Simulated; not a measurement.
## Al_i (4-fold void) in AlN (F-43m), charge 0

Aim: the structure, spin and electronic states of Al_i (4-fold void) in AlN (F-43m) with charge 0. The model is a cell of 54 host atoms with 1 Al put in.

Program: an electronic-structure code. Level of theory: plane-wave PAW DFT, r2SCAN; relaxation and single points of a defect supercell. Results are calculated unless marked as measured.

### 1. Starting point

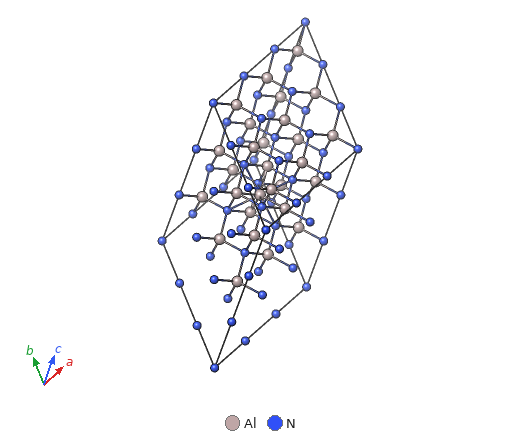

The cell as given, from a free direction (aluminium light grey, nitrogen blue). Bonds to atoms that aren't drawn are left out. Some periodic images of atoms are drawn too.

The cell holds 55 atoms: 28 Al and 27 N. Its edges and angles: a = 9.269 Å, b = 9.269 Å, c = 9.269 Å, α = 60.0°, β = 60.0°, γ = 60.0°. It derives from AlN (space group F-43m). Nearest the centre at fractional (0.250, 0.917, 0.250): Al55 at 0.00 Å, Al21 at 1.89 Å, Al19 at 1.89 Å, Al3 at 1.89 Å, Al33 at 1.89 Å, N20 at 2.18 Å, N4 at 2.18 Å, N2 at 2.18 Å.

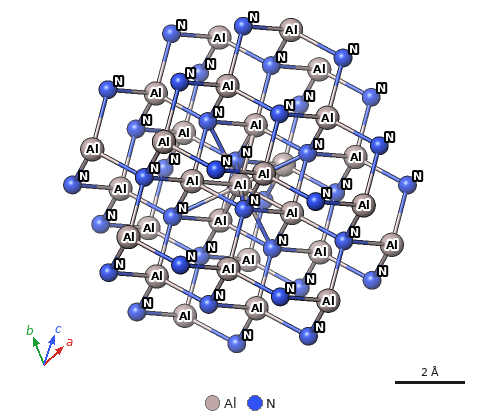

The atoms within 5 Å of the centre.

As a file:

```xyz
55
Lattice="0.0000 6.5542 6.5542 6.5542 0.0000 6.5542 6.5542 6.5542 0.0000" Properties=species:S:1:pos:R:3 pbc="T T T"
Al    0.0000    0.0000    0.0000
N     1.0924    1.0924    1.0924
Al    2.1847    2.1847    0.0000
N     3.2771    3.2771    1.0924
Al    4.3695    4.3695    0.0000
N     5.4618    5.4618    1.0924
Al    2.1847    0.0000    2.1847
N     3.2771    1.0924    3.2771
Al    4.3695    2.1847    2.1847
N     5.4618    3.2771    3.2771
Al    6.5542    4.3695    2.1847
N     7.6466    5.4618    3.2771
Al    4.3695    0.0000    4.3695
N     5.4618    1.0924    5.4618
Al    6.5542    2.1847    4.3695
N     7.6466    3.2771    5.4618
Al    8.7389    4.3695    4.3695
N     9.8313    5.4618    5.4618
Al    0.0000    2.1847    2.1847
N     1.0924    3.2771    3.2771
Al    2.1847    4.3695    2.1847
N     3.2771    5.4618    3.2771
Al    4.3695    6.5542    2.1847
N     5.4618    7.6466    3.2771
Al    2.1847    2.1847    4.3695
N     3.2771    3.2771    5.4618
Al    4.3695    4.3695    4.3695
N     5.4618    5.4618    5.4618
Al    6.5542    6.5542    4.3695
N     7.6466    7.6466    5.4618
Al    4.3695    2.1847    6.5542
N     5.4618    3.2771    7.6466
Al    6.5542    4.3695    6.5542
N     7.6466    5.4618    7.6466
Al    8.7389    6.5542    6.5542
N     9.8313    7.6466    7.6466
Al    0.0000    4.3695    4.3695
N     1.0924    5.4618    5.4618
Al    2.1847    6.5542    4.3695
N     3.2771    7.6466    5.4618
Al    4.3695    8.7389    4.3695
N     5.4618    9.8313    5.4618
Al    2.1847    4.3695    6.5542
N     3.2771    5.4618    7.6466
Al    4.3695    6.5542    6.5542
N     5.4618    7.6466    7.6466
Al    6.5542    8.7389    6.5542
N     7.6466    9.8313    7.6466
Al    4.3695    4.3695    8.7389
N     5.4618    5.4618    9.8313
Al    6.5542    6.5542    8.7389
N     7.6466    7.6466    9.8313
Al    8.7389    8.7389    8.7389
N     9.8313    9.8313    9.8313
Al    7.6466    3.2771    7.6466
```

Known beforehand: the electronic dielectric constant, 4.64, and the static one, 8.51, computed on the host (DFPT, PBEsol, on the r2SCAN cell), and a cell off the functional's own equilibrium shifts the ionic part.

The cell's shortest repeat is 9.3 Å.

The total moment is held at 1 μB.

### 2. Geometry, r2SCAN

Each atom starts 0.05 Å or so off its site in a random direction: a symmetric start keeps its symmetry, and would miss off-centre moves and Jahn–Teller distortions. Forces are taken at one point at (¼, ¼, ¼). The electron count is odd, so at least one spin is unpaired; this run locks the moment at 1 μB.

Contents of q0_M1.relax/input.yaml:

```yaml
crystal:
  lattice:
    - [0.0, 2.18472995, 2.18472995]
    - [2.18472995, 0.0, 2.18472995]
    - [2.18472995, 2.18472995, 0.0]
  atoms:
    - { symbol: Al, position: [0.0, 0.0, 0.0] }
    - { symbol: "N", position: [0.25, 0.25, 0.25] }
  supercell: [3, 3, 3]
  defects: [{ interstitial: { symbol: Al, position: [0.25, 0.916667, 0.25] } }]
basis:
  ecutwfc: 500
  xc_grid: 2
hamiltonian:
  xc: r2scan
  pseudopotentials: { kind: paw, paw: { folder: soft_1 } }
kpoints:
  mp_grid: { grid: [1, 1, 1], shift: [0.25, 0.25, 0.25] }
magnetization:
  spin_polarized: true
  initial_magnetization: 1
  spin_locking: { lock_magnetization: hard }
scf:
  occupations: { method: fixed }
  max_iter: 100
output:
  forces: true
  charged_corrections: { epsilon: 4.64, static_epsilon: 8.51 }
relax:
  f_tol: 0.02
  max_steps: 80
  random_displacement: { amplitude: 0.05, seed: 7514 }
checkpoint:
  write: "../q0_M1.relax.run"
  compress: false
  write_wavefunctions: true
  write_every: 100000
```

Command:

```
> dft run input.yaml --threads 4 --pin off --max-ram 7536MiB --backend cpu --events-out ev --progress --plain --runs-dir out
```

Numbers of over 12 decimals in the logs are rounded to 6 here.

Output:

```text
[... repeated set-up lines and file paths are left out, and long positions are rounded to six places ...]
Warning: This run holds its total moment fixed (magnetization.spin_locking.lock_magnetization: hard) and mixes its density by anderson or broyden (scf.mixing.algorithm, typed or taken by auto). [...]
Engine: dft, aarch64-unknown-linux-gnu
Pseudopotentials: kind: paw
Pseudopotential: Al, paw, valence charge 3, recommended cutoff 500 eV (meta_gga), soft_1/Al.paw
Pseudopotential: N, paw, valence charge 5, recommended cutoff 500 eV (meta_gga), soft_1/N.paw
Functional definition: r2SCAN
  parameter k0 = 0.174
  parameter k1 = 0.065
  parameter a1 = 4.9479
  exchange = r2scan_x(k0 = k0, k1 = k1, a1 = a1)
  correlation = r2scan_c
Crystal: 55 atoms, lattice volume = 563.102 Å³
Basis set: ecut = 500 eV, 14331 PW (Γ), exchange–correlation on 144×144×144 points (8 copies of the dense FFT grid, shifted against one another)
Bands: 165, of which v1, the nominal top of the filled ones, is band 110 counted from 1 (109 counted from 0)
Symmetry: 1 space group operations
k-points: 1
Non-local potential: Al, projectors of the file, l = 0: 2, l = 1: 2, l = 2: 1
Non-local potential: N, projectors of the file, l = 0: 2, l = 1: 2, l = 2: 1
PAW form: soft (Blöchl's): semilocal exchange-correlation on the pseudo side does not see the compensation charge
PAW frozen core: Al, regenerated for the run's functional (the file was generated under x = pbe(κ = 0.804, μ = 0.219515), c = pbe(β = 0.066725))
PAW frozen core: N, regenerated for the run's functional (the file was generated under x = pbe(κ = 0.804, μ = 0.219515), c = pbe(β = 0.066725))
PAW one-centre angular grid: Al, 302 points (default); XC on 160 Gauss nodes
PAW one-centre angular grid: N, 302 points (default); XC on 160 Gauss nodes
Initial density: superposition of atomic densities (chi_scale 0.1, normalization cell, long waves kept (reshape's long-wave potential 0.12 eV rms))
Starting moments: Σ|m| = 1 μB on 55 of 55 sites
Initial wavefunctions: pseudopotential atomic-orbital guess
Functional: x = r2scan, c = r2scan; τ floored in thin density (d = 2e-4 eV/Å³)
SCF iter   1: F=—  HF=-25612.390111 eV  |F-HF|=—  |Δ(HF+E_count)|=         —  Δρ=6.70e-2 (↑6.66e-2 ↓6.70e-2)  dr2=1.27e2  dr2_τ=3.66e0  dr2_m=1.36e-2  M=1.000 μB ∫|m|=1.001 μB  β_m=1.20  ethr=3.10e-3  ⟨swp⟩=4.0  Hψ=1138  notcnv=0  defer=106
preconditioner: auto → Resta (q_TF=auto, 2.331 Å⁻¹)  ε∞=3.3  [insulator: Δε(μ)=0.225 eV  Ē_g=15.171 eV  n_scr=112 (ndim 8)  ℏωp=23.2 eV  f_vac=0.000  ε∞_Penn≈3.3]
spin=Collinear: Resta preconditioning applied to the charge; magnetization (m = ρ↑ − ρ↓) channel mixes plain (no charge-response kernel on spin).
SCF iter   2: F=—  HF=-25587.762155 eV  |F-HF|=—  |Δ(HF+E_count)|=    2.46e1  Δρ=3.49e-2 (↑3.49e-2 ↓3.49e-2)  dr2=3.55e1  dr2_τ=2.77e-1  dr2_m=4.52e-3  M=1.000 μB ∫|m|=1.077 μB  β_m=1.20  ethr=3.10e-3  ⟨swp⟩=3.0  Hψ=583  notcnv=0  defer=106  κ⁻¹=1.0e0(r=1)
SCF iter   3: F=—  HF=-25583.573874 eV  |F-HF|=—  |Δ(HF+E_count)|=    4.19e0  Δρ=1.77e-2 (↑1.77e-2 ↓1.76e-2)  dr2=4.33e0  dr2_τ=4.75e-2  dr2_m=1.42e-2  M=1.000 μB ∫|m|=1.225 μB  β_m=1.20  ethr=3.10e-3  ⟨swp⟩=3.0  Hψ=701  notcnv=0  defer=104  κ⁻¹=7.0e-2(r=2)
SCF iter   4: F=—  HF=-25584.123575 eV  |F-HF|=—  |Δ(HF+E_count)|=   5.50e-1  Δρ=1.18e-2 (↑1.18e-2 ↓1.18e-2)  dr2=1.58e0  dr2_τ=2.28e-2  dr2_m=2.52e-3  M=1.000 μB ∫|m|=1.270 μB  β_m=1.20  ethr=1.98e-3  ⟨swp⟩=2.0  Hψ=241  notcnv=0  defer=106  κ⁻¹=6.8e-3(r=3)
SCF iter   5: F=—  HF=-25584.268884 eV  |F-HF|=—  |Δ(HF+E_count)|=   1.45e-1  Δρ=2.26e-3 (↑2.26e-3 ↓2.26e-3)  dr2=1.14e-1  dr2_τ=1.17e-3  dr2_m=2.86e-3  M=1.000 μB ∫|m|=1.296 μB  β_m=1.20  ethr=7.22e-4  ⟨swp⟩=2.5  Hψ=464  notcnv=0  defer=106  κ⁻¹=5.5e-4(r=4)
SCF iter   6: F=—  HF=-25584.305015 eV  |F-HF|=—  |Δ(HF+E_count)|=   3.61e-2  Δρ=1.18e-3 (↑1.18e-3 ↓1.09e-3)  dr2=4.38e-2  dr2_τ=2.27e-4  dr2_m=2.38e-4  M=1.000 μB ∫|m|=1.221 μB  β_m=1.20  ethr=5.21e-5  ⟨swp⟩=3.0  Hψ=516  notcnv=0  defer=107  κ⁻¹=1.8e-4(r=5)
SCF iter   7: F=—  HF=-25584.309368 eV  |F-HF|=—  |Δ(HF+E_count)|=   4.35e-3  Δρ=6.75e-4 (↑6.14e-4 ↓6.75e-4)  dr2=1.35e-2  dr2_τ=5.88e-5  dr2_m=9.13e-5  M=1.000 μB ∫|m|=1.221 μB  β_m=1.20  ethr=2.00e-5  ⟨swp⟩=3.0  Hψ=405  notcnv=0  defer=107  κ⁻¹=7.3e-5(r=6)
SCF iter   8: F=—  HF=-25584.311914 eV  |F-HF|=—  |Δ(HF+E_count)|=   2.55e-3  Δρ=2.64e-4 (↑2.35e-4 ↓2.64e-4)  dr2=1.78e-3  dr2_τ=8.71e-6  dr2_m=5.02e-5  M=1.000 μB ∫|m|=1.230 μB  β_m=1.20  ethr=6.17e-6  ⟨swp⟩=2.5  Hψ=403  notcnv=0  defer=107  κ⁻¹=1.6e-5(r=7)
SCF iter   9: F=—  HF=-25584.312234 eV  |F-HF|=—  |Δ(HF+E_count)|=   3.20e-4  Δρ=1.43e-4 (↑1.43e-4 ↓1.37e-4)  dr2=6.36e-4  dr2_τ=2.41e-6  dr2_m=9.63e-6  M=1.000 μB ∫|m|=1.233 μB  β_m=1.20  ethr=8.12e-7  ⟨swp⟩=2.0  Hψ=499  notcnv=0  defer=107  κ⁻¹=3.9e-6(r=8)
SCF iter  10: F=—  HF=-25584.312308 eV  |F-HF|=—  |Δ(HF+E_count)|=   7.44e-5  Δρ=8.03e-5 (↑7.90e-5 ↓8.03e-5)  dr2=1.67e-4  dr2_τ=7.65e-7  dr2_m=2.89e-6  M=1.000 μB ∫|m|=1.233 μB  β_m=1.20  ethr=2.90e-7  ⟨swp⟩=2.5  Hψ=455  notcnv=0  defer=107  κ⁻¹=2.8e-6(r=8)
SCF iter  11: F=—  HF=-25584.312361 eV  |F-HF|=—  |Δ(HF+E_count)|=   5.25e-5  Δρ=3.64e-5 (↑3.64e-5 ↓3.45e-5)  dr2=3.22e-5  dr2_τ=1.58e-7  dr2_m=9.16e-7  M=1.000 μB ∫|m|=1.234 μB  β_m=1.20  ethr=7.65e-8  ⟨swp⟩=2.0  Hψ=421  notcnv=0  defer=107  κ⁻¹=1.1e-5(r=8)
SCF iter  12: F=—  HF=-25584.312377 eV  |F-HF|=—  |Δ(HF+E_count)|=   1.58e-5  Δρ=1.87e-5 (↑1.87e-5 ↓1.82e-5)  dr2=7.70e-6  dr2_τ=6.36e-8  dr2_m=1.82e-7  M=1.000 μB ∫|m|=1.235 μB  β_m=1.20  ethr=4.57e-9  ⟨swp⟩=4.5  Hψ=942  notcnv=0  κ⁻¹=3.8e-6(r=8)
SCF iter  13: F=—  HF=-25584.312379 eV  |F-HF|=—  |Δ(HF+E_count)|=   2.83e-6  Δρ=1.09e-5 (↑1.09e-5 ↓1.06e-5)  dr2=1.89e-6  dr2_τ=2.48e-8  dr2_m=3.88e-8  M=1.000 μB ∫|m|=1.235 μB  β_m=1.20  ethr=3.52e-9  ⟨swp⟩=4.0  Hψ=779  notcnv=0  κ⁻¹=2.0e-5(r=8)
SCF iter  14: F=-25584.312380 eV  HF=-25584.312380 eV  |F-HF|=6.53e-8  |Δ(HF+E_count)|=   5.82e-7  Δρ=5.83e-6 (↑5.83e-6 ↓5.49e-6)  dr2=4.38e-7  dr2_τ=6.59e-9  dr2_m=1.01e-8  M=1.000 μB ∫|m|=1.235 μB  ethr=8.63e-10  ⟨swp⟩=3.0  Hψ=722  notcnv=0
SCF 1 converged in 14 iterations: F = -25584.312380 eV  dr2 = 4.38e-7
  greatest PAW one-centre occupation: 0.819 electrons in one spin orbital (limit 2), on the Al atom at site 54 (counted from 0), in its partial waves of l = 0
relax step   1: F+E_penalty+E_count = -25584.31238012 eV  Δ(F+E_penalty+E_count) = +0.000e0 eV  max|allowed force component| = 8.381e0 eV/Å  Δτ_max = 0.0000 Å  (14 SCF iters, dr2 threshold 1.00e-5 eV, accepted)
[... the SCF cycles and remarks between the steps are left out from here to the last step ...]
[...]
relax step  12: F+E_penalty+E_count = -25594.85925430 eV  Δ(F+E_penalty+E_count) = -9.003e-3 eV  max|allowed force component| = 1.036e-1 eV/Å  Δτ_max = 0.0206 Å  (7 SCF iters, dr2 threshold 1.19e-5 eV, accepted)
relax step  13: F+E_penalty+E_count = -25594.86192999 eV  Δ(F+E_penalty+E_count) = -2.676e-3 eV  max|allowed force component| = 6.540e-2 eV/Å  Δτ_max = 0.0112 Å  (7 SCF iters, dr2 threshold 2.98e-6 eV, accepted)
relax step  14: F+E_penalty+E_count = -25594.86388939 eV  Δ(F+E_penalty+E_count) = -1.959e-3 eV  max|allowed force component| = 5.046e-2 eV/Å  Δτ_max = 0.0197 Å  (7 SCF iters, dr2 threshold 1.19e-6 eV, accepted)
relax step  15: F+E_penalty+E_count = -25594.86489614 eV  Δ(F+E_penalty+E_count) = -1.007e-3 eV  max|allowed force component| = 2.330e-2 eV/Å  Δτ_max = 0.0127 Å  (7 SCF iters, dr2 threshold 1.01e-6 eV, accepted)
SCF iter   1: F=—  HF=-25594.865417 eV  |F-HF|=—  |Δ(HF+E_count)|=         —  Δρ=1.14e-4 (↑1.13e-4 ↓1.14e-4)  dr2=2.79e-4  dr2_τ=1.88e-4  dr2_m=3.68e-6  M=1.000 μB ∫|m|=1.113 μB  β_m=1.20  ethr=1.19e-6  ⟨swp⟩=5.0  Hψ=655  notcnv=0  defer=107
SCF iter   2: F=—  HF=-25594.865395 eV  |F-HF|=—  |Δ(HF+E_count)|=   2.21e-5  Δρ=8.10e-5 (↑7.93e-5 ↓8.10e-5)  dr2=1.38e-4  dr2_τ=5.80e-7  dr2_m=1.69e-7  M=1.000 μB ∫|m|=1.113 μB  β_m=1.20  ethr=1.27e-7  ⟨swp⟩=2.0  Hψ=430  notcnv=0  defer=103  κ⁻¹=1.0e0(r=1)
SCF iter   3: F=—  HF=-25594.865378 eV  |F-HF|=—  |Δ(HF+E_count)|=   1.66e-5  Δρ=4.34e-5 (↑4.34e-5 ↓4.28e-5)  dr2=3.55e-5  dr2_τ=1.97e-7  dr2_m=4.92e-8  M=1.000 μB ∫|m|=1.113 μB  β_m=1.20  ethr=6.28e-8  ⟨swp⟩=2.5  Hψ=405  notcnv=0  defer=102  κ⁻¹=1.5e-1(r=2)
SCF iter   4: F=—  HF=-25594.865141 eV  |F-HF|=—  |Δ(HF+E_count)|=   2.37e-4  Δρ=1.81e-5 (↑1.74e-5 ↓1.81e-5)  dr2=5.34e-6  dr2_τ=4.88e-8  dr2_m=2.97e-8  M=1.000 μB ∫|m|=1.113 μB  β_m=1.20  ethr=1.62e-8  ⟨swp⟩=2.0  Hψ=392  notcnv=0  defer=102  κ⁻¹=8.9e-3(r=3)
SCF iter   5: F=—  HF=-25594.865142 eV  |F-HF|=—  |Δ(HF+E_count)|=   6.48e-7  Δρ=5.89e-6 (↑5.73e-6 ↓5.89e-6)  dr2=5.44e-7  dr2_τ=4.58e-9  dr2_m=7.33e-9  M=1.000 μB ∫|m|=1.113 μB  β_m=1.20  ethr=2.44e-9  ⟨swp⟩=2.0  Hψ=447  notcnv=0  defer=102  κ⁻¹=7.5e-4(r=4)
SCF iter   6: F=—  HF=-25594.865142 eV  |F-HF|=—  |Δ(HF+E_count)|=   1.15e-7  Δρ=3.27e-6 (↑3.15e-6 ↓3.27e-6)  dr2=1.60e-7  dr2_τ=1.39e-9  dr2_m=2.36e-9  M=1.000 μB ∫|m|=1.113 μB  β_m=1.20  ethr=2.49e-10  ⟨swp⟩=2.0  Hψ=392  notcnv=0  defer=102  κ⁻¹=4.0e-4(r=5)
SCF iter   7: F=—  HF=-25594.865142 eV  |F-HF|=—  |Δ(HF+E_count)|=   5.56e-8  Δρ=1.04e-6 (↑1.01e-6 ↓1.04e-6)  dr2=1.30e-8  dr2_τ=2.03e-10  dr2_m=5.14e-10  M=1.000 μB ∫|m|=1.113 μB  β_m=1.20  ethr=4.57e-11  ⟨swp⟩=3.0  Hψ=776  notcnv=0  κ⁻¹=4.5e-5(r=6)
SCF iter   8: F=-25594.865142 eV  HF=-25594.865142 eV  |F-HF|=1.43e-9  |Δ(HF+E_count)|=   9.46e-9  Δρ=5.11e-7 (↑5.11e-7 ↓5.07e-7)  dr2=3.16e-9  dr2_τ=3.81e-11  dr2_m=1.36e-11  M=1.000 μB ∫|m|=1.113 μB  ethr=5.93e-12  ⟨swp⟩=3.0  Hψ=721  notcnv=0
SCF 16 converged in 8 iterations: F = -25594.865142 eV  dr2 = 3.16e-9
relax step  16: F+E_penalty+E_count = -25594.86514192 eV  Δ(F+E_penalty+E_count) = -2.458e-4 eV  max|allowed force component| = 1.541e-2 eV/Å  Δτ_max = 0.0067 Å  (8 SCF iters, accepted)
NSCF: frozen V_eff on 1 k-points
the band table was solved once a step of the walk had ended and its energy, with any forces and stress, was formed, with the checks that follow a solve (1937 applications of the Hamiltonian). They found nothing against the state; [...]
iter 1 solved again at ethr=1.44e-12 eV; its pass at ethr=3.10e-3 eV (dr2=3.16e-9 eV) is discarded
SCF iter   1: F=—  HF=-25594.865142 eV  |F-HF|=—  |Δ(HF+E_count)|=         —  Δρ=5.11e-7 (↑5.11e-7 ↓5.07e-7)  dr2=3.16e-9  dr2_τ=3.81e-11  dr2_m=1.35e-11  M=1.000 μB ∫|m|=1.113 μB  β_m=1.20  ethr=1.44e-12  ⟨swp⟩=2.0  Hψ=1137  notcnv=0
SCF iter   2: F=-25594.865142 eV  HF=-25594.865142 eV  |F-HF|=9.46e-10  |Δ(HF+E_count)|=  8.00e-10  Δρ=3.76e-7 (↑3.76e-7 ↓3.75e-7)  dr2=1.73e-9  dr2_τ=1.97e-11  dr2_m=4.15e-13  M=1.000 μB ∫|m|=1.113 μB  ethr=1.44e-12  ⟨swp⟩=2.0  Hψ=503  notcnv=0
SCF 17 converged in 2 iterations: F = -25594.865142 eV  dr2 = 1.73e-9
NSCF: frozen V_eff on 1 k-points
the band table was solved once a step of the walk had ended and its energy, with any forces and stress, was formed, with the checks that follow a solve (1270 applications of the Hamiltonian). They found nothing against the state; [...]
SCF converged after 2 iterations
Stability not checked: this state was not tested for a lower state beside it, because the mixer in use, unlike msr1, does not test its closes by its own steps (another_mixer; see scf.mixing.algorithm and scf.lower_state_search)
Magnetization: 1.0000 μB (110.0000 up, 109.0000 down)
Absolute magnetization: 1.1198 μB (∫|ρ↑−ρ↓|, with the PAW one-centre terms)
Spin contamination: 0.0061 ħ² per cell (⟨S²⟩ above its minimum at these occupations)
Per-site moments (μB) at R_I (Å): [(0.0015317, 0.771784), (0.022145, 0.789185), (0.00709489, 0.761115), [... 52 left out ...]
Free energy (F): -25594.865142 eV
Harris-Foulkes:  -25594.865142 eV  (|F-HF|=9.46e-10)
Internal energy: -25594.865142 eV  (E = F + TS)
E sigma→0 (E₀):  -25594.865142 eV
Fermi energy:    10.514856 (↑ 10.514856, ↓ 10.136165) eV
--- Per-component energies (eV) ---
  E_band       = 377.784450
  E_kinetic    = 4320.291156
  E_local      = -5647.286964  (includes V_loc(G=0)·N_el)
  E_nonlocal   = 1193.783984
  E_hartree    = 2119.360491
  E_xc         = -2644.425940
  E_vxc        = -3226.926370  (∫ρ·V_xc dr)
  E_paw        = -16814.057488  (= ΣΔE_a)
  E_vpaw       = -672.374016  (= ΣTr[D̂ρ^β])
  E_aug_tail   = 0.000025  (compensation charges beyond the density's cutoff)
  E_vtau       = 171.575624  (kinetic-family band-sum trace: ∫τ·v_τ [+ j·A + Jᵃ·Aᵃ] dr)
  E_ewald      = -8120.049129
  E_core_change = -2.481276  (= ΣΔE_core)
  E_smearing   = -0.000000  (= −TS)
  E_closure    = 0.000000  (closes the sum)
  Σ components = -25594.865142   (vs F -25594.865142, Δ=0.00e0)
--- Forces (eV/Å), atoms counted from 1 ---
  atom   1  Al     0.00101409     0.00028680    -0.00264998
  atom   2  N      0.00326083    -0.00378579     0.00388980
  atom   3  Al     0.00285610    -0.00188023    -0.00408698
  atom   4  N      0.00064852    -0.00129551     0.00045517
  [... 14 atoms left out ...]
  atom  19  Al    -0.00420318     0.01541226     0.00664303
  atom  20  N      0.00033625    -0.00004875    -0.00818652
  atom  21  Al    -0.00074687    -0.00001038     0.00743754
  [... 10 atoms left out ...]
  atom  32  N      0.00361311    -0.00525742     0.00067246
  atom  33  Al    -0.00145982    -0.00792762     0.00239035
  atom  34  N      0.00121073    -0.00396499    -0.00045853
  [... 20 atoms left out ...]
  atom  55  Al     0.00039135     0.00479586    -0.00309475
  max |Σ_I F_I| component: 1.21e-2 eV/Å
--- Band table (eV) ---
  k-point 0 ↑: bands = ["-8.9153", "-8.1939", "-7.9207", "-7.6930", [... 157 left out ...] "18.4942", "18.5921", "18.6398", "18.8257"]
  k-point 0 ↓: bands = ["-8.8690", "-8.1568", "-7.8945", "-7.6660", [... 157 left out ...] "18.5990", "18.6760", "18.7159", "18.9025"]
--- Relaxed structure (16 steps of the walk, 15 accepted, 0 SCFs on fresh bases) ---
  F+E_penalty+E_count = -25594.86514192 eV   max|allowed force component| = 1.541e-2 eV/Å
  atoms:
    - { symbol: Al, position: [0.001405, -0.003205, 0.003459] }
    - { symbol: N, position: [0.097141, 0.068320, 0.088553] }
    - { symbol: Al, position: [-0.001450, -0.003821, 0.347990] }
    - { symbol: N, position: [0.073670, 0.090299, 0.428636] }
    [... 14 atoms left out ...]
    - { symbol: Al, position: [0.304853, 0.133156, -0.076697] }
    - { symbol: N, position: [0.413418, 0.066008, 0.087213] }
    - { symbol: Al, position: [0.323503, -0.004911, 0.347463] }
    [... 10 atoms left out ...]
    - { symbol: N, position: [0.426046, 0.705623, 0.108343] }
    - { symbol: Al, position: [0.334823, 0.631493, 0.365372] }
    - { symbol: N, position: [0.417622, 0.742428, 0.423687] }
    [... 20 atoms left out ...]
    - { symbol: Al, position: [0.301166, 0.902393, 0.159013] }
```

Run time: 4.2 min. Hardware: 4 threads of Arm Neoverse V2, shared host; peak memory 1.8 GiB.

(Continued in part 2 of 2.)

[Logs are printed without paths, hosts, clocks, repeated set-up lines and the standing remarks that a program may print on its own settings, such as how far it seeks lower states.]

[Hosts, paths, dates, database ids (printed as entryN), source tags and the programs' standing remarks are cut or masked in the printed files.]

[A defect's name tells the site on which it was built; relaxed atoms can leave that site.]

[For some hosts the program warned that the k-mesh of the response run may be too coarse for force constants and the static dielectric constant; such warnings are not shown here.]
